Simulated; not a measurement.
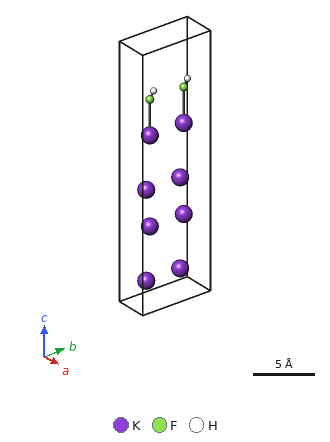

Figure 1. The input geometry (ball-and-stick view of the 1 × 2 repeat of the cell, with the vacuum cut short, seen slightly off an axis). An atom can appear more than once, as a periodic image.

## Geometry relaxation of K4HF (part 1 of 2)

System: K4HF (slab, 6 atoms in the cell).
Method: DFT PBEsol+D3(BJ), scalar-relativistic, plane waves, PAW, no spin polarisation.

The structure derives from a Materials Project entry. The input holds or restrains some coordinates. Forces given for the steps count only the free coordinates. It belongs to a series of runs on one base structure; here: HF at a top K site, atoms relaxed.

**Input file**
```yaml
crystal:
  lattice:
    - [4.76239602, 0.0, 0.0]
    - [-2.38119801, 4.12435594, 0.0]
    - [0.0, 0.0, 33.3949568863]
  atoms:
    - { symbol: K, position: [0.66666667, 0.33333334, 0.2695017703] }
    - { symbol: K, position: [0.33333333, 0.66666666, 0.386734613] }
    - { symbol: K, position: [0.66666667, 0.33333334, 0.5039674468] }
    - { symbol: K, position: [0.33333333, 0.66666666, 0.6212002895] }
    - { symbol: F, position: [0.33333333, 0.66666666, 0.7140286771] }
    - { symbol: H, position: [0.2960341845, 0.802152459, 0.7304982297] }
basis:
  ecutwfc: 420
  fft_grid_basis: typed
kpoints:
  mp_grid: { grid: [6, 6, 1] }
hamiltonian:
  xc: pbesol
  dispersion: d3bj
scf:
  occupations: { method: gaussian, width: 0.1 }
output:
  forces: true
  eigenvalues: true
efield:
  axis: 3
  dipole_correction: true
  ramp_width: 0.04
relax:
  adjacent_minimum: "off"
  f_tol: 0.04
  max_steps: 40
  constraints: [{ sites: [0, 1] }]
```

Machine: 1 thread of Intel Xeon (Granite Rapids), 12 GiB of memory available, shared host.

Launched with:
```bash
dft run input.yaml --threads 1 --pin off --max-ram 2211MiB --backend cpu --events-out ev --progress --plain --runs-dir out
```

**Output**
```
Engine: dft, x86_64-unknown-linux-gnu
Pseudopotentials: kind: paw
Pseudopotential: K, paw, valence charge 9, recommended cutoff 420 eV (normal), K.paw
Pseudopotential: F, paw, valence charge 7, recommended cutoff 420 eV (normal), F.paw
Pseudopotential: H, paw, valence charge 1, recommended cutoff 420 eV (normal), H.paw
Functional definition: PBEsol
  exchange = pbesol_x
  correlation = pbesol_c
Crystal: 6 atoms, lattice volume = 655.938 Å³
Basis set: ecut = 420 eV, 12705 PW (Γ), exchange–correlation on 64×64×450 points (8 copies of the dense FFT grid, shifted against one another)
Bands: 28, of which v1, the nominal top of the filled ones, is band 22 counted from 1 (21 counted from 0)
Symmetry: 1 space group operations
Space group: P1 (ITA 1), of the structure as read, at distance tolerance 8.7e-5 Å
k-points: 20 of 36 (time reversal used)
Non-local potential: K, projectors of the file, l = 0: 3, l = 1: 2, l = 2: 2
Non-local potential: F, projectors of the file, l = 0: 2, l = 1: 2, l = 2: 1
Non-local potential: H, projectors of the file, l = 0: 2, l = 1: 1
PAW form: soft (Blöchl's): semilocal exchange-correlation on the pseudo side does not see the compensation charge
PAW frozen core: K, regenerated for the run's functional, and the local potential with it (the file was generated under x = pbe(κ = 0.804, μ = 0.2195149727645171), c = pbe(β = 0.06672455060314922))
PAW frozen core: F, regenerated for the run's functional, and the local potential with it (the file was generated under x = pbe(κ = 0.804, μ = 0.2195149727645171), c = pbe(β = 0.06672455060314922))
PAW one-centre angular grid: K, 110 points (default); XC on 64 Gauss nodes
PAW one-centre angular grid: F, 110 points (default); XC on 64 Gauss nodes
PAW one-centre angular grid: H, 110 points (default); XC on 64 Gauss nodes
Initial density: superposition of atomic densities (neutral atoms: chi_scale 0, normalization atom), corrected by the library's trained network
Initial wavefunctions: pseudopotential atomic-orbital guess
Functional: x = pbesol(κ = 0.804, μ = 0.12345679012345678), c = pbesol(β = 0.046)
SCF iter   1: F=—  HF=-6880.559535 eV  |F-HF|=—  |Δ(HF+E_count)|=         —  Δρ=2.65e-3  dr2=9.85e-1  ethr=1.77e-3  p=-0.091 e·Å  D=-2.51e-2 V/Å  ΔV_dip=0.84 eV  dr2_dipole=3.17e-1  V_vac-E_F(+/−)=3.47/2.63 eV  ⟨swp⟩=11.3  Hψ=3555  notcnv=0
efield: sawtooth ramp at fractional position 0.9800 (placed from the atoms, in the widest stretch of the axis that holds none; the zero of the levels goes with the place), width 0.0400; the density the first Hamiltonian is built on has a dipole p = -0.091 e·Å; the dipole correction subtracts the counter field D = -2.51e-2 V/Å, which shifts the + side's vacuum level by +0.84 eV against the − side's; the planar-averaged density in the ramp window peaks in size at 8.5e-6 e/Å³
preconditioner: auto → LDOS  [insulator: Δε(μ)=0.135 eV  Ē_g=2.039 eV  σ=0.100 eV  W_gap=0.52  n_scr=72 (ndim 8)  ℏωp=2.9 eV  f_vac=0.453  D(μ)=4.47/eV (n_scr^D=10)  ε∞_Penn≈3.0  β→1.0]
SCF iter   2: F=—  HF=-6880.432640 eV  |F-HF|=—  |Δ(HF+E_count)|=   1.27e-1  Δρ=2.56e-3  dr2=1.66e-1  ethr=1.77e-3  p=0.118 e·Å  D=3.26e-2 V/Å  ΔV_dip=-1.09 eV  dr2_dipole=1.68e-1  V_vac-E_F(+/−)=1.52/2.61 eV  ⟨swp⟩=3.9  Hψ=1116  notcnv=0  defer=14
SCF iter   3: F=—  HF=-6880.421467 eV  |F-HF|=—  |Δ(HF+E_count)|=   1.12e-2  Δρ=8.83e-4  dr2=6.79e-2  ethr=3.77e-4  p=0.037 e·Å  D=1.01e-2 V/Å  ΔV_dip=-0.34 eV  dr2_dipole=2.84e-2  V_vac-E_F(+/−)=2.17/2.51 eV  ⟨swp⟩=3.5  Hψ=1036  notcnv=0  defer=20
SCF iter   4: F=—  HF=-6880.415351 eV  |F-HF|=—  |Δ(HF+E_count)|=   6.12e-3  Δρ=2.29e-4  dr2=1.96e-3  ethr=1.54e-4  p=0.070 e·Å  D=1.93e-2 V/Å  ΔV_dip=-0.65 eV  dr2_dipole=1.24e-3  V_vac-E_F(+/−)=1.86/2.50 eV  ⟨swp⟩=1.6  Hψ=618  notcnv=0  defer=20
SCF iter   5: F=—  HF=-6880.415492 eV  |F-HF|=—  |Δ(HF+E_count)|=   1.41e-4  Δρ=2.38e-4  dr2=2.67e-3  ethr=4.46e-6  p=0.073 e·Å  D=2.01e-2 V/Å  ΔV_dip=-0.67 eV  dr2_dipole=2.19e-3  V_vac-E_F(+/−)=1.83/2.50 eV  ⟨swp⟩=2.1  Hψ=763  notcnv=0  defer=21
SCF iter   6: F=—  HF=-6880.415355 eV  |F-HF|=—  |Δ(HF+E_count)|=   1.37e-4  Δρ=6.52e-5  dr2=4.85e-4  ethr=4.46e-6  p=0.070 e·Å  D=1.93e-2 V/Å  ΔV_dip=-0.65 eV  dr2_dipole=3.47e-4  V_vac-E_F(+/−)=1.84/2.49 eV  ⟨swp⟩=2.0  Hψ=573  notcnv=0  defer=21
SCF iter   7: F=-6880.415300 eV  HF=-6880.415325 eV  |F-HF|=2.43e-5  |Δ(HF+E_count)|=   3.07e-5  Δρ=1.72e-5  dr2=2.24e-5  ethr=9.09e-8  p=0.067 e·Å  D=1.86e-2 V/Å  ΔV_dip=-0.62 eV  dr2_dipole=7.36e-6  V_vac-E_F(+/−)=1.87/2.49 eV  ⟨swp⟩=13.0  Hψ=2954  notcnv=0
SCF 1 converged in 7 iterations: F = -6880.415300 eV  dr2 = 2.24e-5
  greatest PAW one-centre occupation: 0.987 electrons in one spin orbital (limit 2), on the K atom at site 0 (counted from 0), in its partial waves of l = 0
relax step   1: F+E_penalty+E_count = -6880.41530022 eV  Δ(F+E_penalty+E_count) = +0.000e0 eV  max|allowed force component| = 4.047e-1 eV/Å  Δτ_max = 0.0000 Å  (7 SCF iters, dr2 threshold 4.00e-5 eV, accepted)
Initial density: handed on by an earlier stage of this run
Initial wavefunctions: those handed on with the density
iter 1 solved again at ethr=8.13e-5 eV; its pass at ethr=3.10e-3 eV (dr2=3.58e-2 eV) is discarded
SCF iter   1: F=—  HF=-6880.415937 eV  |F-HF|=—  |Δ(HF+E_count)|=         —  Δρ=5.38e-3  dr2=3.62e-2  ethr=8.13e-5  p=0.067 e·Å  D=1.86e-2 V/Å  ΔV_dip=-0.62 eV  dr2_dipole=4.40e-4  V_vac-E_F(+/−)=1.87/2.49 eV  ⟨swp⟩=2.0  Hψ=2552  notcnv=0  defer=16
efield: sawtooth ramp at fractional position 0.9800 (handed on by an earlier solve), width 0.0400; the density the first Hamiltonian is built on has a dipole p = 0.067 e·Å; the dipole correction subtracts the counter field D = 1.86e-2 V/Å, which shifts the + side's vacuum level by -0.62 eV against the − side's; the planar-averaged density in the ramp window peaks in size at 1.3e-6 e/Å³
preconditioner: auto → LDOS  [metal: Δε(μ)=0.002 eV  Ē_g=1.919 eV  σ=0.100 eV  W_gap=0.01  n_scr=72 (ndim 8)  ℏωp=2.9 eV  f_vac=0.459  D(μ)=4.10/eV (n_scr^D=10)  β→1.0]
SCF iter   2: F=—  HF=-6880.439666 eV  |F-HF|=—  |Δ(HF+E_count)|=   2.37e-2  Δρ=7.27e-4  dr2=2.94e-3  ethr=8.13e-5  p=0.059 e·Å  D=1.62e-2 V/Å  ΔV_dip=-0.54 eV  dr2_dipole=2.71e-7  V_vac-E_F(+/−)=1.95/2.49 eV  ⟨swp⟩=2.0  Hψ=962  notcnv=0  defer=16
SCF iter   3: F=—  HF=-6880.439871 eV  |F-HF|=—  |Δ(HF+E_count)|=   2.05e-4  Δρ=2.82e-4  dr2=4.55e-4  ethr=6.67e-6  p=0.053 e·Å  D=1.46e-2 V/Å  ΔV_dip=-0.49 eV  dr2_dipole=9.98e-5  V_vac-E_F(+/−)=2.00/2.49 eV  ⟨swp⟩=3.0  Hψ=949  notcnv=0  defer=18
SCF iter   4: F=—  HF=-6880.439862 eV  |F-HF|=—  |Δ(HF+E_count)|=   8.78e-6  Δρ=1.39e-4  dr2=7.11e-5  ethr=1.03e-6  p=0.050 e·Å  D=1.39e-2 V/Å  ΔV_dip=-0.46 eV  dr2_dipole=2.08e-7  V_vac-E_F(+/−)=2.02/2.49 eV  ⟨swp⟩=2.0  Hψ=897  notcnv=0  defer=18
SCF iter   5: F=—  HF=-6880.439871 eV  |F-HF|=—  |Δ(HF+E_count)|=   8.70e-6  Δρ=7.03e-5  dr2=2.04e-5  ethr=1.62e-7  p=0.049 e·Å  D=1.36e-2 V/Å  ΔV_dip=-0.46 eV  dr2_dipole=2.44e-6  V_vac-E_F(+/−)=2.03/2.49 eV  ⟨swp⟩=2.5  Hψ=919  notcnv=0  defer=18
SCF iter   6: F=-6880.439869 eV  HF=-6880.439871 eV  |F-HF|=1.51e-6  |Δ(HF+E_count)|=   1.20e-7  Δρ=1.63e-5  dr2=2.92e-6  ethr=2.33e-8  p=0.049 e·Å  D=1.36e-2 V/Å  ΔV_dip=-0.45 eV  dr2_dipole=8.11e-7  V_vac-E_F(+/−)=2.04/2.49 eV  ⟨swp⟩=11.2  Hψ=2659  notcnv=0
SCF 2 converged in 6 iterations: F = -6880.439869 eV  dr2 = 2.92e-6
relax step   2: F+E_penalty+E_count = -6880.43986902 eV  Δ(F+E_penalty+E_count) = -2.457e-2 eV  max|allowed force component| = 1.999e-1 eV/Å  Δτ_max = 0.1914 Å  (6 SCF iters, dr2 threshold 1.02e-5 eV, accepted)
[... from here on the SCF iterations and repeated set-up lines of each step are left out, up to the last step ...]
SCF 3 converged in 7 iterations: F = -6880.453938 eV  dr2 = 1.67e-6
relax step   3: F+E_penalty+E_count = -6880.45393835 eV  Δ(F+E_penalty+E_count) = -1.407e-2 eV  max|allowed force component| = 6.031e-1 eV/Å  Δτ_max = 0.1954 Å  (7 SCF iters, dr2 threshold 2.50e-6 eV, accepted)
SCF 4 converged in 5 iterations: F = -6880.489082 eV  dr2 = 1.99e-5
relax step   4: F+E_penalty+E_count = -6880.48908237 eV  Δ(F+E_penalty+E_count) = -3.514e-2 eV  max|allowed force component| = 2.130e-1 eV/Å  Δτ_max = 0.1918 Å  (5 SCF iters, dr2 threshold 8.87e-5 eV, accepted)
SCF 5 converged in 7 iterations: F = -6880.500317 eV  dr2 = 1.78e-6
relax step   5: F+E_penalty+E_count = -6880.50031707 eV  Δ(F+E_penalty+E_count) = -1.123e-2 eV  max|allowed force component| = 1.104e-1 eV/Å  Δτ_max = 0.1952 Å  (7 SCF iters, dr2 threshold 5.66e-6 eV, accepted)
SCF 6 converged in 10 iterations: F = -6880.517805 eV  dr2 = 1.78e-9
relax step   6: F+E_penalty+E_count = -6880.51780528 eV  Δ(F+E_penalty+E_count) = -1.749e-2 eV  max|allowed force component| = 7.868e-2 eV/Å  Δτ_max = 0.1955 Å  (10 SCF iters, accepted)
SCF 7 converged in 8 iterations: F = -6880.527683 eV  dr2 = 4.94e-8
relax step   7: F+E_penalty+E_count = -6880.52768322 eV  Δ(F+E_penalty+E_count) = -9.878e-3 eV  max|allowed force component| = 1.169e-1 eV/Å  Δτ_max = 0.1949 Å  (8 SCF iters, dr2 threshold 1.66e-6 eV, accepted)
SCF 8 converged in 7 iterations: F = -6880.535999 eV  dr2 = 1.56e-6
relax step   8: F+E_penalty+E_count = -6880.53599896 eV  Δ(F+E_penalty+E_count) = -8.316e-3 eV  max|allowed force component| = 6.654e-2 eV/Å  Δτ_max = 0.1950 Å  (7 SCF iters, dr2 threshold 6.95e-6 eV, accepted)
SCF 9 converged in 10 iterations: F = -6880.542423 eV  dr2 = 1.57e-9
relax step   9: F+E_penalty+E_count = -6880.54242254 eV  Δ(F+E_penalty+E_count) = -6.424e-3 eV  max|allowed force component| = 4.542e-2 eV/Å  Δτ_max = 0.1950 Å  (10 SCF iters, accepted)
SCF 10 converged in 11 iterations: F = -6880.547349 eV  dr2 = 9.87e-10
relax step  10: F+E_penalty+E_count = -6880.54734872 eV  Δ(F+E_penalty+E_count) = -4.926e-3 eV  max|allowed force component| = 1.331e-1 eV/Å  Δτ_max = 0.1948 Å  (11 SCF iters, accepted)
SCF 11 converged in 7 iterations: F = -6880.550531 eV  dr2 = 3.56e-6
relax step  11: F+E_penalty+E_count = -6880.55053106 eV  Δ(F+E_penalty+E_count) = -3.182e-3 eV  max|allowed force component| = 2.563e-1 eV/Å  Δτ_max = 0.1920 Å  (7 SCF iters, dr2 threshold 8.25e-6 eV, accepted)
SCF 12 converged in 6 iterations: F = -6880.553087 eV  dr2 = 2.32e-5
relax step  12: F+E_penalty+E_count = -6880.55308652 eV  Δ(F+E_penalty+E_count) = -2.555e-3 eV  max|allowed force component| = 2.400e-1 eV/Å  Δτ_max = 0.1600 Å  (6 SCF iters, dr2 threshold 6.57e-5 eV, accepted)
SCF 13 converged in 6 iterations: F = -6880.555021 eV  dr2 = 1.34e-5
relax step  13: F+E_penalty+E_count = -6880.55502073 eV  Δ(F+E_penalty+E_count) = -1.934e-3 eV  max|allowed force component| = 1.170e-1 eV/Å  Δτ_max = 0.1161 Å  (6 SCF iters, dr2 threshold 5.05e-5 eV, accepted)
SCF 14 converged in 7 iterations: F = -6880.556337 eV  dr2 = 1.71e-6
relax step  14: F+E_penalty+E_count = -6880.55633704 eV  Δ(F+E_penalty+E_count) = -1.316e-3 eV  max|allowed force component| = 7.918e-2 eV/Å  Δτ_max = 0.1984 Å  (7 SCF iters, dr2 threshold 3.26e-6 eV, accepted)
SCF 15 converged in 9 iterations: F = -6880.557178 eV  dr2 = 2.99e-8
relax step  15: F+E_penalty+E_count = -6880.55717777 eV  Δ(F+E_penalty+E_count) = -8.407e-4 eV  max|allowed force component| = 1.548e-2 eV/Å  Δτ_max = 0.1026 Å  (9 SCF iters, accepted)
SCF 16 converged in 9 iterations: F = -6880.558068 eV  dr2 = 4.54e-8
relax step  16: F+E_penalty+E_count = -6880.55806832 eV  Δ(F+E_penalty+E_count) = -8.906e-4 eV  max|allowed force component| = 2.135e-2 eV/Å  Δτ_max = 0.1747 Å  (9 SCF iters, accepted)
SCF 17 converged in 9 iterations: F = -6880.558564 eV  dr2 = 2.31e-8
relax step  17: F+E_penalty+E_count = -6880.55856377 eV  Δ(F+E_penalty+E_count) = -4.954e-4 eV  max|allowed force component| = 1.923e-2 eV/Å  Δτ_max = 0.1301 Å  (9 SCF iters, accepted)
SCF 18 converged in 9 iterations: F = -6880.558981 eV  dr2 = 1.78e-8
relax step  18: F+E_penalty+E_count = -6880.55898055 eV  Δ(F+E_penalty+E_count) = -4.168e-4 eV  max|allowed force component| = 5.124e-2 eV/Å  Δτ_max = 0.1223 Å  (9 SCF iters, accepted)
SCF 19 converged in 6 iterations: F = -6880.559180 eV  dr2 = 7.36e-7
relax step  19: F+E_penalty+E_count = -6880.55918045 eV  Δ(F+E_penalty+E_count) = -1.999e-4 eV  max|allowed force component| = 5.136e-2 eV/Å  Δτ_max = 0.0512 Å  (6 SCF iters, dr2 threshold 2.13e-6 eV, accepted)
SCF 20 converged in 6 iterations: F = -6880.559301 eV  dr2 = 1.14e-6
relax step  20: F+E_penalty+E_count = -6880.55930109 eV  Δ(F+E_penalty+E_count) = -1.206e-4 eV  max|allowed force component| = 2.759e-2 eV/Å  Δτ_max = 0.0563 Å  (6 SCF iters, dr2 threshold 2.64e-6 eV, accepted)
iter 1 solved again at ethr=2.58e-9 eV; its pass at ethr=3.10e-3 eV (dr2=1.13e-6 eV) is discarded
SCF iter   1: F=—  HF=-6880.559279 eV  |F-HF|=—  |Δ(HF+E_count)|=         —  Δρ=8.37e-6  dr2=1.14e-6  ethr=2.58e-9  p=-0.082 e·Å  D=-2.26e-2 V/Å  ΔV_dip=0.75 eV  dr2_dipole=1.12e-12  V_vac-E_F(+/−)=3.23/2.48 eV  ⟨swp⟩=1.0  Hψ=1600  notcnv=0
efield: sawtooth ramp at fractional position 0.9800 (handed on by an earlier solve), width 0.0400; the density the first Hamiltonian is built on has a dipole p = -0.082 e·Å; the dipole correction subtracts the counter field D = -2.26e-2 V/Å, which shifts the + side's vacuum level by +0.75 eV against the − side's; the planar-averaged density in the ramp window peaks in size at 1.2e-6 e/Å³
preconditioner: auto → LDOS  [insulator: Δε(μ)=0.126 eV  Ē_g=2.033 eV  σ=0.100 eV  W_gap=0.51  n_scr=72 (ndim 8)  ℏωp=2.9 eV  f_vac=0.498  D(μ)=4.60/eV (n_scr^D=10)  ε∞_Penn≈3.0  β→1.0]
SCF iter   2: F=—  HF=-6880.559302 eV  |F-HF|=—  |Δ(HF+E_count)|=   2.23e-5  Δρ=6.61e-6  dr2=3.29e-7  ethr=2.58e-9  p=-0.082 e·Å  D=-2.26e-2 V/Å  ΔV_dip=0.75 eV  dr2_dipole=1.36e-8  V_vac-E_F(+/−)=3.23/2.48 eV  ⟨swp⟩=2.0  Hψ=894  notcnv=0
SCF iter   3: F=—  HF=-6880.559302 eV  |F-HF|=—  |Δ(HF+E_count)|=   1.09e-7  Δρ=3.37e-6  dr2=1.27e-7  ethr=2.27e-10  p=-0.082 e·Å  D=-2.25e-2 V/Å  ΔV_dip=0.75 eV  dr2_dipole=2.08e-9  V_vac-E_F(+/−)=3.23/2.48 eV  ⟨swp⟩=6.5  Hψ=2208  notcnv=0
SCF iter   4: F=-6880.559302 eV  HF=-6880.559302 eV  |F-HF|=3.58e-9  |Δ(HF+E_count)|=   1.19e-7  Δρ=9.86e-7  dr2=9.38e-9  ethr=2.27e-10  p=-0.082 e·Å  D=-2.25e-2 V/Å  ΔV_dip=0.75 eV  dr2_dipole=7.20e-10  V_vac-E_F(+/−)=3.23/2.48 eV  ⟨swp⟩=5.3  Hψ=1879  notcnv=0
SCF 21 converged in 4 iterations: F = -6880.559302 eV  dr2 = 9.38e-9
relax step  21: F+E_penalty+E_count = -6880.55930169 eV  Δ(F+E_penalty+E_count) = -6.033e-7 eV  max|allowed force component| = 2.687e-2 eV/Å  Δτ_max = 0.0000 Å  (4 SCF iters, accepted)
```

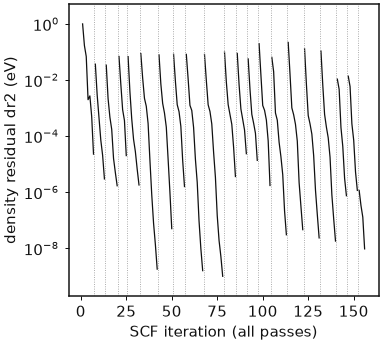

Figure 2. Convergence of the self-consistent field: density residual dr2 against the SCF iteration. The dotted lines part the SCF passes of the relaxation: geometry steps, rejected trials and re-solves on a re-selected basis. The 21 passes take 4 to 11 iterations each, 156 in all.

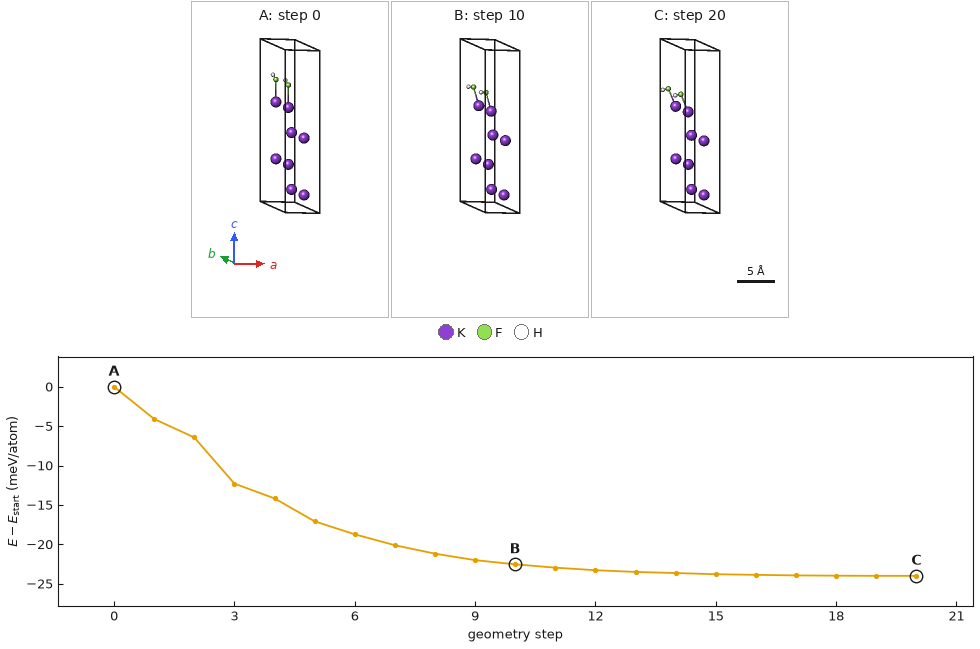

Figure 3. Frames of the restrained relaxation (ball-and-stick view of the 1 × 2 repeat of the cell, with the vacuum cut short, seen slightly off an axis) above the curves, on which the letters mark them (the first geometry is step 0 here and step 1 in the log).

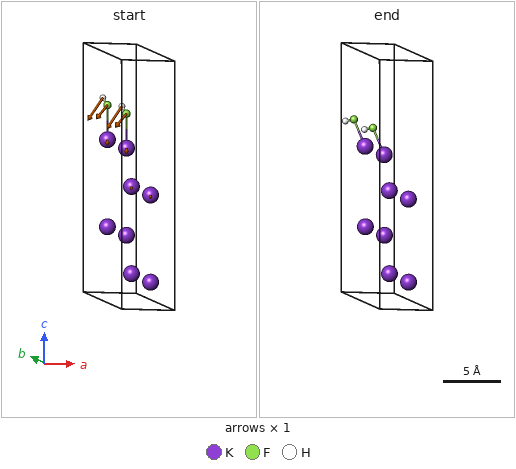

Figure 4. Before (left) and after (right) the restrained relaxation, at one scale (ball-and-stick view of the 1 × 2 repeat of the cell, with the vacuum cut short, seen slightly off an axis). The orange arrows give the displacements, at true length. The largest move is that of H6, 2.73 Å. By element the largest moves are H 2.73 Å, F 1.98 Å, K 0.60 Å. The lattice vectors keep their values. Distances before and after: K4–F5 3.100 → 2.633 Å, F5–H6 0.930 → 0.956 Å. Among the angles that change: K4–F5–H6 126.3° → 106.1°. After 20 geometry steps the energy has fallen by 24.0 meV per atom. The largest force component goes from 0.4 to 0.027 eV/Å. (Atoms are counted from 1 in the order of the input.)

The PBEsol+D3(BJ) relaxation behind this (6 atoms in its input) took 7.2 min of wall time on one thread of Intel Xeon 6975P-C (Granite Rapids). The machine was shared with other jobs. The program was a development build.
